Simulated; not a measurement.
**Geometry relaxation of Al**

System: Al (2 atoms in the cell).
Method: DFT PBE, scalar-relativistic, plane waves, PAW, no spin polarisation.

The structure derives from a Materials Project entry. It belongs to a series of runs on one base structure; here: film's bulk on the substrate's plane, third vector and atoms relaxed.

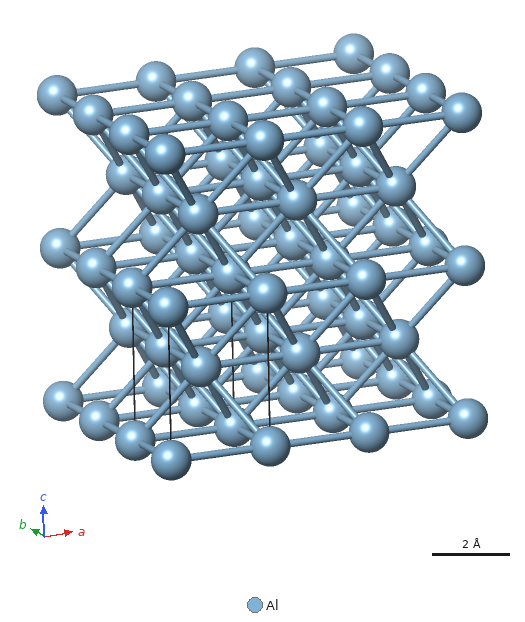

Fig. 1: The structure as given in the input (ball-and-stick view of the reduced cell, repeated 3 × 3 × 2, seen slightly off an axis).

**The input**
```yaml
crystal:
  lattice:
    - [3.8927055296, 0.0, 0.0]
    - [0.0, 5.5051169543, 0.0]
    - [-1.9463527648, 1.3762792386, 1.4947735609]
  atoms:
    - { symbol: Al, position: [0.0, 0.5, 0.0] }
    - { symbol: Al, position: [0.0, 0.0, 0.0] }
basis:
  ecutwfc: 420
kpoints:
  mp_grid: { grid: [9, 7, 23] }
hamiltonian:
  xc: pbe
scf:
  occupations: { method: gaussian, width: 0.1 }
output:
  forces: true
  stress: true
  eigenvalues: true
relax:
  adjacent_minimum: "off"
  f_tol: 0.01
  max_steps: 50
  cell: { fix: [a, b, gamma], stress_tol: 0.1 }
```

Run on 4 threads of Arm Neoverse V1, 24 GiB of memory available, shared host.

Launched with:
```bash
dft run input.yaml --threads 4 --pin off --max-ram 8192MiB --backend cpu --events-out ev --progress --plain --runs-dir out
```

**Output**
```
Warning: crystal.symmetry: narrowed to the stabiliser of the k-point mesh — unitary ops 8 → 4; excluded 4 operations that carry a point of the 9×7×23 mesh (shift [0, 0, 0]) off the mesh (the run samples exactly the mesh kpoints.mp_grid names, as under crystal.symmetry.detect: false, and its converged state has the mesh's symmetry, not the crystal's; ε∞, the Born charges and the force constants of a linear response (`dielectric:` by the response, `phonons.method: dfpt`) are averaged over those of the crystal's operations that the state keeps within a tolerance, where `mesh_tensors`, `unaveraged_element` or `gamma_mean_max_change_ev_ang2` stands beside them; a row that `dielectric.field_direction` solves alone is averaged likewise, with nothing beside; a Γ-centred mesh of equal divisions is mapped onto itself by every operation and keeps the whole group, as does a half-shifted one under kpoints.further_shifts: images)
Engine: dft, aarch64-unknown-linux-gnu
Pseudopotentials: kind: paw
Pseudopotential: Al, paw, valence charge 3, recommended cutoff 420 eV (normal), Al.paw
Functional definition: PBE
  parameter kappa = 0.804
  parameter beta = 0.06672455060314922
  exchange = pbe_x(kappa = kappa, mu = beta*pi^2/3)
  correlation = pbe_c(beta = beta)
Crystal: 2 atoms, lattice volume = 32.033 Å³
Basis set: ecut = 420 eV, 623 PW (Γ), exchange–correlation on 54×80×40 points (8 copies of the dense FFT grid, shifted against one another)
Bands: 7, of which v1, the nominal top of the filled ones, is band 3 counted from 1 (2 counted from 0)
Symmetry: 4 space group operations
k-points: 725 of 1449
Non-local potential: Al, projectors of the file, l = 0: 2, l = 1: 2, l = 2: 1
PAW form: soft (Blöchl's): semilocal exchange-correlation on the pseudo side does not see the compensation charge
PAW one-centre angular grid: Al, 110 points (default); XC on 64 Gauss nodes
Initial density: superposition of atomic densities (neutral atoms: chi_scale 0, normalization atom), corrected by the library's trained network
Initial wavefunctions: pseudopotential atomic-orbital guess
Functional: x = pbe(κ = 0.804, μ = 0.2195149727645171), c = pbe(β = 0.06672455060314922)
SCF iter   1: F=—  HF=-1074.973636 eV  |F-HF|=—  |Δ(HF+E_count)|=         —  Δρ=8.43e-4  dr2=2.03e-4  ethr=1.77e-3  ⟨swp⟩=5.1  Hψ=40228  notcnv=0
preconditioner: auto → none  [metal: Δε(μ)=0.016 eV  Ē_g=9.164 eV  σ=0.100 eV  W_gap=0.09  n_scr=2 (ndim 8)  ℏωp=16.1 eV  f_vac=0.000  D(μ)=0.60/eV (n_scr^D=2)  sad-step TF]
SCF iter   2: F=—  HF=-1074.973701 eV  |F-HF|=—  |Δ(HF+E_count)|=   6.58e-5  Δρ=5.13e-4  dr2=7.94e-5  ethr=3.38e-6  ⟨swp⟩=1.6  Hψ=11474  notcnv=0
SCF iter   3: F=—  HF=-1074.973704 eV  |F-HF|=—  |Δ(HF+E_count)|=   2.80e-6  Δρ=2.80e-5  dr2=1.38e-7  ethr=1.32e-6  ⟨swp⟩=1.7  Hψ=6176  notcnv=0
iter 4 did not close the SCF: its close was put off for the readings that it lacked (scf_convergence_deferred on its scf_iter line)
SCF iter   4: F=-1074.973704 eV  HF=-1074.973704 eV  |F-HF|=6.69e-9  |Δ(HF+E_count)|=   2.01e-7  Δρ=4.97e-6  dr2=3.97e-9  ethr=2.30e-9  ⟨swp⟩=2.0  Hψ=6625  notcnv=0
iter 5 did not close the SCF: its close was put off for the readings that it lacked (scf_convergence_deferred on its scf_iter line)
SCF iter   5: F=-1074.973704 eV  HF=-1074.973704 eV  |F-HF|=3.87e-12  |Δ(HF+E_count)|=   6.92e-9  Δρ=3.67e-7  dr2=3.26e-11  ethr=6.61e-11  ⟨swp⟩=2.0  Hψ=7114  notcnv=0
SCF iter   6: F=-1074.973704 eV  HF=-1074.973704 eV  |F-HF|=4.55e-13  |Δ(HF+E_count)|=  1.82e-12  Δρ=2.80e-8  dr2=2.02e-13  ethr=1.00e-12  ⟨swp⟩=1.4  Hψ=14087  notcnv=0
SCF 1 converged in 6 iterations: F = -1074.973704 eV  dr2 = 2.02e-13
  greatest PAW one-centre occupation: 0.448 electrons in one spin orbital (limit 2), on the Al atom at site 1 (counted from 0), in its partial waves of l = 0
relax step   1: F+E_penalty+E_count = -1074.97370428 eV  Δ(F+E_penalty+E_count) = +0.000e0 eV  max|allowed force component| = 7.396e-32 eV/Å  Δτ_max = 0.0000 Å  P = +3.073 GPa  Ω = 32.033 Å³  fix = [a, b, gamma]  reactions: a +4.435, b +4.730 GPa; gamma +0.196 GPa/rad  (6 SCF iters, dr2 threshold 1.00e-7 eV, accepted)
Crystal: 2 atoms, lattice volume = 32.047 Å³
Basis set: ecut = 420 eV, 621 PW (Γ), exchange–correlation on 54×80×40 points (8 copies of the dense FFT grid, shifted against one another)
Initial density: handed on by an earlier stage of this run
Initial wavefunctions: those handed on with the density
iter 1 solved again at ethr=7.11e-8 eV; its pass at ethr=3.10e-3 eV (dr2=4.27e-6 eV) is discarded
SCF iter   1: F=—  HF=-1074.973731 eV  |F-HF|=—  |Δ(HF+E_count)|=         —  Δρ=1.03e-4  dr2=4.24e-6  ethr=7.11e-8  ⟨swp⟩=1.9  Hψ=44007  notcnv=0
preconditioner: auto → none  [metal: Δε(μ)=0.006 eV  Ē_g=9.161 eV  σ=0.100 eV  W_gap=0.03  n_scr=2 (ndim 8)  ℏωp=16.1 eV  f_vac=0.000  D(μ)=0.60/eV (n_scr^D=2)]
SCF iter   2: F=—  HF=-1074.973735 eV  |F-HF|=—  |Δ(HF+E_count)|=   3.99e-6  Δρ=4.02e-5  dr2=6.32e-7  ethr=7.07e-8  ⟨swp⟩=1.0  Hψ=5077  notcnv=0
SCF iter   3: F=-1074.973735 eV  HF=-1074.973735 eV  |F-HF|=6.57e-11  |Δ(HF+E_count)|=   2.13e-7  Δρ=1.69e-6  dr2=6.17e-10  ethr=1.15e-9  ⟨swp⟩=2.9  Hψ=16789  notcnv=0
SCF 2 converged in 3 iterations: F = -1074.973735 eV  dr2 = 6.17e-10
relax step   2: F+E_penalty+E_count = -1074.97373457 eV  Δ(F+E_penalty+E_count) = -3.029e-5 eV  max|allowed force component| = 1.972e-31 eV/Å  Δτ_max = 0.0000 Å  P = +3.040 GPa  Ω = 32.047 Å³  energy of the carried Pulay correction = -5.547e-6 eV  fix = [a, b, gamma]  reactions: a +4.415, b +4.741 GPa; gamma +0.185 GPa/rad  (3 SCF iters, dr2 threshold 6.87e-8 eV, accepted)
Initial wavefunctions: pseudopotential atomic-orbital guess (no wavefunctions were taken with the density)
iter 1 solved again at ethr=3.44e-9 eV; its pass at ethr=3.10e-3 eV (dr2=2.06e-7 eV) is discarded
SCF iter   1: F=—  HF=-1074.973734 eV  |F-HF|=—  |Δ(HF+E_count)|=         —  Δρ=2.40e-6  dr2=1.02e-9  ethr=3.44e-9  ⟨swp⟩=3.1  Hψ=55597  notcnv=0
SCF iter   2: F=—  HF=-1074.973740 eV  |F-HF|=—  |Δ(HF+E_count)|=   5.21e-6  Δρ=1.10e-6  dr2=1.55e-10  ethr=1.70e-11  ⟨swp⟩=2.0  Hψ=7327  notcnv=0
SCF iter   3: F=-1074.973740 eV  HF=-1074.973740 eV  |F-HF|=2.02e-11  |Δ(HF+E_count)|=  1.68e-10  Δρ=3.48e-7  dr2=1.43e-11  ethr=1.33e-12  ⟨swp⟩=3.7  Hψ=16285  notcnv=0
SCF 3 converged in 3 iterations: F = -1074.973740 eV  dr2 = 1.43e-11
relax step   3: F+E_penalty+E_count = -1074.97373963 eV  Δ(F+E_penalty+E_count) = -5.052e-6 eV  max|allowed force component| = 0.000e0 eV/Å  Δτ_max = 0.0000 Å  P = +3.040 GPa  Ω = 32.047 Å³  fix = [a, b, gamma]  reactions: a +4.415, b +4.741 GPa; gamma +0.185 GPa/rad  stress off target by 7.91e-2 GPa on what of the cell is left free  SCF on the basis re-selected at this cell (its energy is not comparable with the rows above)  (3 SCF iters)
```

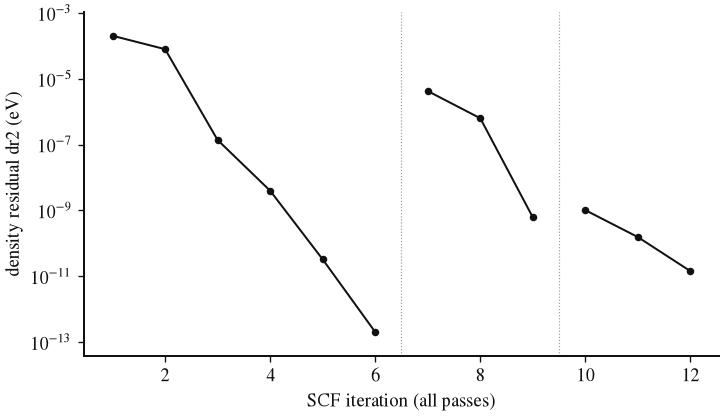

Fig. 2: Convergence of the self-consistent field: density residual dr2 against the SCF iteration. The dotted lines part the SCF passes of the relaxation: geometry steps, rejected trials and re-solves on a re-selected basis. The passes take 6, 3 and 3 iterations.

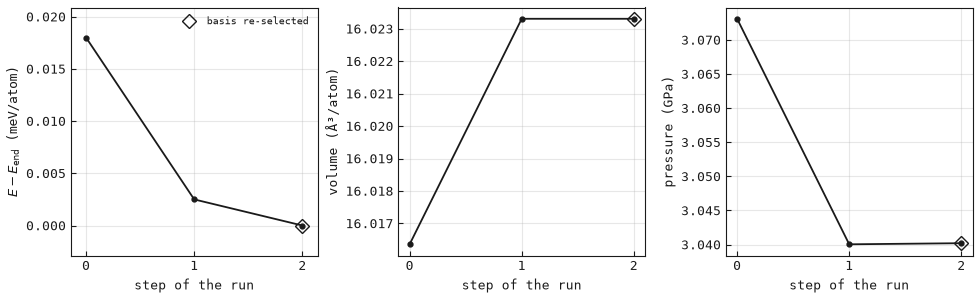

Fig. 3: Progress of the relaxation, step by step (the first geometry is step 0 here and step 1 in the log). The energy falls by next to nothing (0.0 meV per atom) in 1 geometry step. All forces vanish by symmetry, so only the cell relaxes. The pressure goes from 3.07 to 3.04 GPa. The atoms keep their places relative to the cell (all moves are under 0.005 Å). The space group stays Immm (No. 71). A last SCF at the same geometry on a re-selected plane-wave basis shifts the energy by next to nothing (0.0 meV per atom).

```
basis re-selected at this cell: Δ(F+E_penalty+E_count) = -5.052e-6 eV, ΔP = +0.000 GPa vs the last step (what re-selecting the basis moved, of the pressure what is left beyond the Pulay correction that the steps carried, after the strain that the cell walked since its last selection, with what the two solves' SCF thresholds leave and, on support functions, any second-order correction that the steps lacked; it is no measure of the basis error at this ecutwfc). This SCF's stress stands 7.91e-2 GPa from its target on what of the cell is left free (relax.cell.stress_tol is 1.00e-1 GPa) and its largest allowed force component is 0.00e0 eV/Å (relax.f_tol is 1.00e-2 eV/Å): within both
SCF converged after 3 iterations
Free energy (F): -1074.973740 eV
Harris-Foulkes:  -1074.973740 eV  (|F-HF|=2.02e-11)
Internal energy: -1074.970728 eV  (E = F + TS)
E sigma→0 (E₀):  -1074.972234 eV
Entropy (-TS):   -0.003012 eV (-1.506 meV/atom)
Fermi energy:    8.251005 eV
--- Per-component energies (eV) ---
  E_band       = 22.451776
  E_kinetic    = 46.496958
  E_local      = 20.513826  (includes V_loc(G=0)·N_el)
  E_nonlocal   = 20.827596
  E_hartree    = 0.245155
  E_xc         = -79.872270
  E_vxc        = -58.443416  (∫ρ·V_xc dr)
  E_paw        = -934.805556  (= ΣΔE_a)
  E_vpaw       = -7.433494  (= ΣTr[D̂ρ^β])
  E_aug_tail   = -0.000004  (compensation charges beyond the density's cutoff)
  E_ewald      = -148.376434
  E_smearing   = -0.003012  (= −TS)
  E_closure    = 0.000000  (closes the sum)
  Σ components = -1074.973740   (vs F -1074.973740, Δ=0.00e0)
--- Forces (eV/Å), atoms counted from 1 ---
  atom   1  Al    -0.00000000     0.00000000     0.00000000
  atom   2  Al    -0.00000000     0.00000000     0.00000000
  max |Σ_I F_I| component: 3.94e-31 eV/Å
--- Stress (GPa, compression-positive) ---
        4.415229      -0.185216      -0.062076
       -0.185216       4.740761       0.006968
       -0.062076       0.006968      -0.035378
  P = ⅓ Tr σ = 3.0402 GPa (30.402 kbar)
--- Band table (eV; the first three rows and the last of 725) ---
  k-point 0: bands = ["-3.0816", "5.0789", "6.4033", "13.6760", "14.1522", "14.4317", "17.8578"]
  k-point 1: bands = ["-2.9567", "4.3314", "7.3785", "12.6925", "14.0849", "15.3646", "18.0672"]
  k-point 2: bands = ["-2.5825", "3.3785", "9.0126", "11.7313", "13.4184", "15.9231", "17.0069"]
  k-point 724: bands = ["1.9062", "2.3945", "5.1902", "6.1234", "16.4596", "18.1026", "18.2659"]
--- Relaxed structure (2 steps of the walk, 2 accepted, 1 SCFs on fresh bases) ---
  F+E_penalty+E_count = -1074.97373963 eV   max|allowed force component| = 0.000e0 eV/Å   (the final SCF, on the basis selected at the relaxed cell)
  cell:  # Å, volume = 32.0466 Å³
    - [3.8927044214182276, 8.710347575949054e-7, -0.0029372859308946417]
    - [1.231829167492419e-6, 5.505115986077956, 0.0032650189464201985]
    - [-1.9474798014117434, 1.3771650933274158, 1.4977102328562197]
  atoms:
    - { symbol: Al, position: [1.0842021724855044e-19, 0.5, 2.168404344971009e-19] }
    - { symbol: Al, position: [0.0, 0.0, 0.0] }
```

**Trajectory as extended XYZ (Å, eV, eV/Å), 3 frames, from step=1 to step=3**
```
2
Lattice="3.8927 0.0000 0.0000 0.0000 5.5051 0.0000 -1.9464 1.3763 1.4948" Properties=species:S:1:pos:R:3:forces:R:3 step=1 energy=-1074.97370 pressure_GPa=3.07
Al    0.0000    2.7526    0.0000    0.0000   0.0000   0.0000
Al    0.0000    0.0000    0.0000    0.0000   0.0000   0.0000
2
Lattice="3.8927 0.0000 -0.0029 0.0000 5.5051 0.0033 -1.9475 1.3772 1.4977" Properties=species:S:1:pos:R:3:forces:R:3 step=2 energy=-1074.97374 pressure_GPa=3.04
Al    0.0000    2.7526    0.0016    0.0000   0.0000   0.0000
Al    0.0000    0.0000    0.0000    0.0000   0.0000   0.0000
2
Lattice="3.8927 0.0000 -0.0029 0.0000 5.5051 0.0033 -1.9475 1.3772 1.4977" Properties=species:S:1:pos:R:3:forces:R:3 step=3 energy=-1074.97374 pressure_GPa=3.04
Al    0.0000    2.7526    0.0016    0.0000   0.0000   0.0000
Al    0.0000    0.0000    0.0000    0.0000   0.0000   0.0000
```

**Summary**

```json
{"quantity": "outcome", "value": "converged"}
{"quantity": "space group (tolerance 0.01 Å)", "value": "Immm (71)"}
{"quantity": "electrons treated", "value": "6"}
{"quantity": "free energy", "value": "−1074.9737 eV"}
{"quantity": "Fermi energy", "value": "8.251 eV"}
{"quantity": "gap on the k-point mesh", "value": "none (metallic)"}
{"quantity": "pressure", "value": "3.04 GPa"}
{"quantity": "final volume", "value": "32.05 Å³"}
{"quantity": "largest force (length of the vector) at the end", "value": "under 0.001 eV/Å"}
{"quantity": "final cell", "value": "a = 3.893 Å, b = 5.505 Å, c = 2.816 Å, α = 60.71°, β = 133.78°, γ = 90.00°"}
{"quantity": "wall time", "value": "9.8 s (CPU time 37 s)"}
{"quantity": "peak memory", "value": "0.52 GiB"}
```

**Notes**

The program warns: the k-point mesh lowers the symmetry that the run can use.
